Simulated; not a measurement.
**Field-gradient calculation of CsMgPO4 (part 1 of 2)**

CsMgPO4 (Pnma, 28 atoms in the cell), computed with DFT, PBE, plane waves, PAW, no spin polarisation.

The structure derives from an entry of the Crystallography Open Database. Figures and captions count atoms from 1; the log counts them from 0 in places.

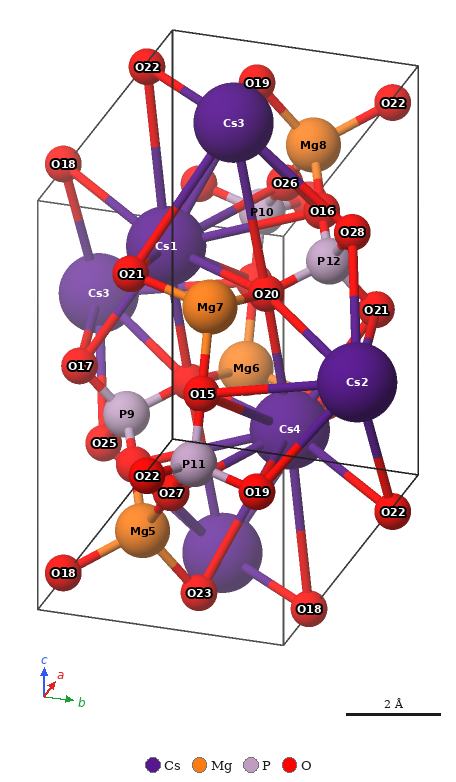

The structure (ball-and-stick view of the cell of the calculation, seen at an oblique angle; atoms are numbered from 1 in the order of the input).

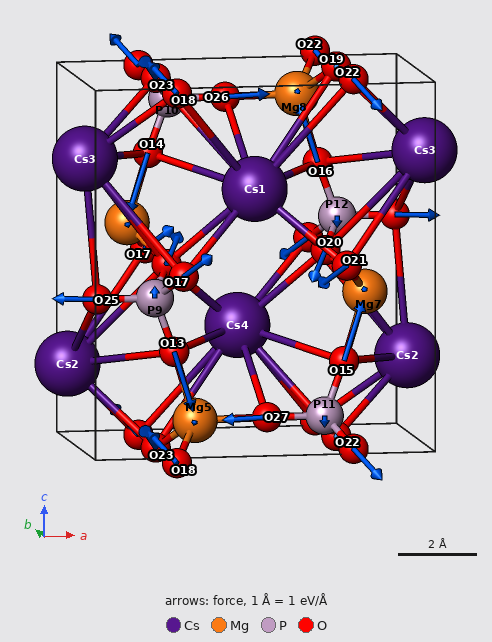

Forces on the atoms as blue arrows (ball-and-stick view of the cell of the calculation, seen slightly off an axis; atoms are numbered from 1 in the order of the input); the smallest are left out. The largest act on O13, O14, O15, O16 (1.67 eV/Å); O17, O18, O19, O20, O21, O22 and 2 more (1.41 eV/Å); O25, O26, O27, O28 (1.20 eV/Å). The geometry is not a stationary point of this energy.

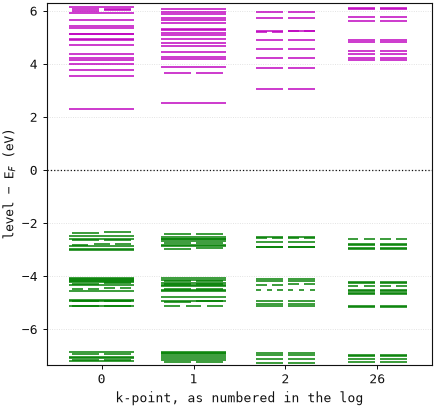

Kohn–Sham levels near the Fermi level (dotted) at the few k-points that the log prints; levels within 0.02 eV of each other stand side by side. Among these points the highest filled and lowest empty levels are 4.65 eV apart, which is the gap on the mesh.

The input and output of the run follow.

Input:
```yaml
crystal:
  lattice:
    - [8.9327, 0.0, 0.0]
    - [0.0, 5.5277, 0.0]
    - [0.0, 0.0, 9.6487]
  atoms:
    - { symbol: Cs, position: [0.497176, 0.25, 0.703332] }
    - { symbol: Cs, position: [0.002824, 0.75, 0.203332] }
    - { symbol: Cs, position: [0.997176, 0.25, 0.796668] }
    - { symbol: Cs, position: [0.502824, 0.75, 0.296668] }
    - { symbol: Mg, position: [0.32166, 0.25, 0.08109] }
    - { symbol: Mg, position: [0.17834, 0.75, 0.58109] }
    - { symbol: Mg, position: [0.82166, 0.25, 0.41891] }
    - { symbol: Mg, position: [0.67834, 0.75, 0.91891] }
    - { symbol: P, position: [0.20302, 0.25, 0.41474] }
    - { symbol: P, position: [0.29698, 0.75, 0.91474] }
    - { symbol: P, position: [0.70302, 0.25, 0.08526] }
    - { symbol: P, position: [0.79698, 0.75, 0.58526] }
    - { symbol: O, position: [0.26034, 0.25, 0.26799] }
    - { symbol: O, position: [0.23966, 0.75, 0.76799] }
    - { symbol: O, position: [0.76034, 0.25, 0.23201] }
    - { symbol: O, position: [0.73966, 0.75, 0.73201] }
    - { symbol: O, position: [0.26291, 0.02604, 0.4885] }
    - { symbol: O, position: [0.23709, 0.97396, 0.9885] }
    - { symbol: O, position: [0.76291, 0.47396, 0.0115] }
    - { symbol: O, position: [0.73709, 0.52604, 0.5115] }
    - { symbol: O, position: [0.73709, 0.97396, 0.5115] }
    - { symbol: O, position: [0.76291, 0.02604, 0.0115] }
    - { symbol: O, position: [0.23709, 0.52604, 0.9885] }
    - { symbol: O, position: [0.26291, 0.47396, 0.4885] }
    - { symbol: O, position: [0.03356, 0.25, 0.41501] }
    - { symbol: O, position: [0.46644, 0.75, 0.91501] }
    - { symbol: O, position: [0.53356, 0.25, 0.08499] }
    - { symbol: O, position: [0.96644, 0.75, 0.58499] }
kpoints:
  mp_grid: { grid: [4, 5, 4] }
scf:
  occupations: { method: fermi_dirac, width: 0.02 }
hamiltonian:
  xc: pbe
  pseudopotentials: { kind: paw }
output:
  forces: true
  stress: true
  populations: true
  efg:
    quadrupole_moments_barn: { Cs: -0.00343, Mg: 0.1994, O: -0.02558 }
    contact_densities: true
```

Launch command:
```bash
dft run input.yaml --threads 1 --pin off --max-ram 3072MiB --backend cpu --events-out ev --progress --plain --runs-dir out
```

Output:
```
Cs: output.efg is read without spin–orbit coupling, which moves field gradients at and beside such atoms by some per cent and up to a factor of two; PAW files take it under magnetization.noncollinear and magnetization.spin_orbit
Engine: dft, x86_64-unknown-linux-gnu
Pseudopotentials: kind: paw
Pseudopotential: Cs, paw, valence charge 9, recommended cutoff 420 eV (normal), Cs.paw
Pseudopotential: Mg, paw, valence charge 10, recommended cutoff 420 eV (normal), Mg.paw
Pseudopotential: P, paw, valence charge 5, recommended cutoff 420 eV (normal), P.paw
Pseudopotential: O, paw, valence charge 6, recommended cutoff 420 eV (normal), O.paw
Functional definition: PBE
  parameter kappa = 0.804
  parameter beta = 0.06672455060314922
  exchange = pbe_x(kappa = kappa, mu = beta*pi^2/3)
  correlation = pbe_c(beta = beta)
Crystal: 28 atoms, lattice volume = 476.427 Å³
Basis set: ecut = 420 eV, 9303 PW (Γ), exchange–correlation on 120×80×144 points (8 copies of the dense FFT grid, shifted against one another)
Bands: 124, of which v1, the nominal top of the filled ones, is band 96 counted from 1 (95 counted from 0)
Symmetry: 8 space group operations
Space group: Pnma (ITA 62), of the structure as read, at distance tolerance 7.8e-5 Å
k-points: 27 of 80
Non-local potential: Cs, projectors of the file, l = 0: 3, l = 1: 2, l = 2: 2, l = 3: 2
Non-local potential: Mg, projectors of the file, l = 0: 3, l = 1: 2, l = 2: 1
Non-local potential: P, projectors of the file, l = 0: 2, l = 1: 2, l = 2: 2
Non-local potential: O, projectors of the file, l = 0: 2, l = 1: 2, l = 2: 1
PAW form: soft (Blöchl's): semilocal exchange-correlation on the pseudo side does not see the compensation charge
PAW one-centre angular grid: Cs, 194 points (default); XC on 64 Gauss nodes
PAW one-centre angular grid: Mg, 110 points (default); XC on 64 Gauss nodes
PAW one-centre angular grid: P, 110 points (default); XC on 64 Gauss nodes
PAW one-centre angular grid: O, 110 points (default); XC on 64 Gauss nodes
Initial density: superposition of atomic densities (neutral atoms: chi_scale 0, normalization atom), corrected by the library's trained network
Initial wavefunctions: pseudopotential atomic-orbital guess
Functional: x = pbe(κ = 0.804, μ = 0.2195149727645171), c = pbe(β = 0.06672455060314922)
SCF iter   1: F=—  HF=-42509.951164 eV  |F-HF|=—  |Δ(HF+E_count)|=         —  Δρ=1.14e-3  dr2=1.08e-2  ethr=1.77e-3  ⟨swp⟩=8.4  Hψ=17272  notcnv=0  defer=212
preconditioner: auto → Resta (q_TF=auto, 2.345 Å⁻¹)  ε∞=3.0  [insulator: Δε(μ)=4.650 eV  Ē_g=15.150 eV  σ=0.020 eV  W_gap=1.00  n_scr=92 (ndim 8)  ℏωp=21.5 eV  f_vac=0.094  D(μ)=0.00/eV (n_scr^D=0)  ε∞_Penn≈3.0]
SCF iter   2: F=—  HF=-42509.952478 eV  |F-HF|=—  |Δ(HF+E_count)|=   1.31e-3  Δρ=6.74e-4  dr2=3.63e-3  ethr=5.63e-6  ⟨swp⟩=3.3  Hψ=7326  notcnv=0  defer=565
SCF iter   3: F=—  HF=-42509.953888 eV  |F-HF|=—  |Δ(HF+E_count)|=   1.41e-3  Δρ=3.51e-4  dr2=8.53e-4  ethr=1.89e-6  ⟨swp⟩=2.8  Hψ=5153  notcnv=0  defer=565
SCF iter   4: F=—  HF=-42509.954007 eV  |F-HF|=—  |Δ(HF+E_count)|=   1.19e-4  Δρ=1.28e-4  dr2=1.06e-4  ethr=4.44e-7  ⟨swp⟩=2.0  Hψ=4700  notcnv=0  defer=565
SCF iter   5: F=—  HF=-42509.954034 eV  |F-HF|=—  |Δ(HF+E_count)|=   2.67e-5  Δρ=6.74e-5  dr2=2.28e-5  ethr=5.54e-8  ⟨swp⟩=2.0  Hψ=5423  notcnv=0  defer=565
SCF iter   6: F=—  HF=-42509.954002 eV  |F-HF|=—  |Δ(HF+E_count)|=   3.20e-5  Δρ=1.63e-5  dr2=1.14e-6  ethr=1.19e-8  ⟨swp⟩=2.0  Hψ=5488  notcnv=0  defer=565
SCF iter   7: F=—  HF=-42509.954003 eV  |F-HF|=—  |Δ(HF+E_count)|=   1.22e-6  Δρ=1.04e-5  dr2=3.79e-7  ethr=5.92e-10  ⟨swp⟩=3.0  Hψ=5126  notcnv=0  defer=565
SCF iter   8: F=-42509.954003 eV  HF=-42509.954003 eV  |F-HF|=1.41e-8  |Δ(HF+E_count)|=   2.11e-8  Δρ=2.05e-6  dr2=1.74e-8  ethr=5.21e-11  ⟨swp⟩=17.5  Hψ=23546  notcnv=0
SCF 1 converged in 8 iterations: F = -42509.954003 eV  dr2 = 1.74e-8
  greatest PAW one-centre occupation: 1.000 electrons in one spin orbital (limit 2), on the Mg atom at site 6 (counted from 0), in its partial waves of l = 0
SCF converged after 8 iterations
Free energy (F): -42509.954003 eV
Harris-Foulkes:  -42509.954003 eV  (|F-HF|=1.41e-8)
Internal energy: -42509.954003 eV  (E = F + TS)
E sigma→0 (E₀):  -42509.954003 eV
Fermi energy:    6.257581 eV
--- Per-component energies (eV) ---
  E_band       = -1930.907925
  E_kinetic    = 4064.830376
  E_local      = -17535.168784  (includes V_loc(G=0)·N_el)
  E_nonlocal   = 1394.613646
  E_hartree    = 6694.508572
  E_xc         = -2268.419774
  E_vxc        = -2442.004305  (∫ρ·V_xc dr)
  E_paw        = -26251.133456  (= ΣΔE_a)
  E_vpaw       = -802.233434  (= ΣTr[D̂ρ^β])
  E_aug_tail   = 0.040192  (compensation charges beyond the density's cutoff)
  E_ewald      = -8609.224774
  E_smearing   = -0.000000  (= −TS)
  E_closure    = 0.000000  (closes the sum)
  Σ components = -42509.954003   (vs F -42509.954003, Δ=0.00e0)
--- Forces (eV/Å), atoms counted from 1 ---
  atom   1  Cs     0.00622210     0.00000000    -0.06897655
  atom   2  Cs    -0.00622210     0.00000000    -0.06897655
  atom   3  Cs     0.00622210    -0.00000000     0.06897655
  atom   4  Cs    -0.00622210    -0.00000000     0.06897655
  atom   5  Mg    -0.03783623    -0.00000000    -0.14615003
  atom   6  Mg     0.03783623    -0.00000000    -0.14615003
  atom   7  Mg    -0.03783623     0.00000000     0.14615003
  atom   8  Mg     0.03783623     0.00000000     0.14615003
  atom   9  P      0.00168971     0.00000000     0.32714456
  atom  10  P     -0.00168971     0.00000000     0.32714456
  atom  11  P      0.00168971    -0.00000000    -0.32714456
  atom  12  P     -0.00168971    -0.00000000    -0.32714456
  atom  13  O      0.50453563     0.00000000    -1.59549993
  atom  14  O     -0.50453563     0.00000000    -1.59549993
  atom  15  O      0.50453563    -0.00000000     1.59549993
  atom  16  O     -0.50453563    -0.00000000     1.59549993
  atom  17  O      0.55996581    -1.09490083     0.69611157
  atom  18  O     -0.55996581     1.09490083     0.69611157
  atom  19  O      0.55996581     1.09490083    -0.69611157
  atom  20  O     -0.55996581    -1.09490083    -0.69611157
  atom  21  O     -0.55996581     1.09490083    -0.69611157
  atom  22  O      0.55996581    -1.09490083    -0.69611157
  atom  23  O     -0.55996581    -1.09490083     0.69611157
  atom  24  O      0.55996581     1.09490083     0.69611157
  atom  25  O     -1.19891347     0.00000000     0.04919503
  atom  26  O      1.19891347     0.00000000     0.04919503
  atom  27  O     -1.19891347    -0.00000000    -0.04919503
  atom  28  O      1.19891347     0.00000000    -0.04919503
  max |Σ_I F_I| component: 3.26e-16 eV/Å
--- Stress (GPa, compression-positive) ---
        5.969423       0.000000       0.000000
        0.000000       6.008561       0.000000
        0.000000       0.000000       7.690092
  P = ⅓ Tr σ = 6.5560 GPa (65.560 kbar)
```

Timing: the run behind this (28 atoms in its input) took 1.8 min of wall time on one thread of Intel Xeon Platinum 8488C (Sapphire Rapids). The host was shared with other jobs. The program was a development build.
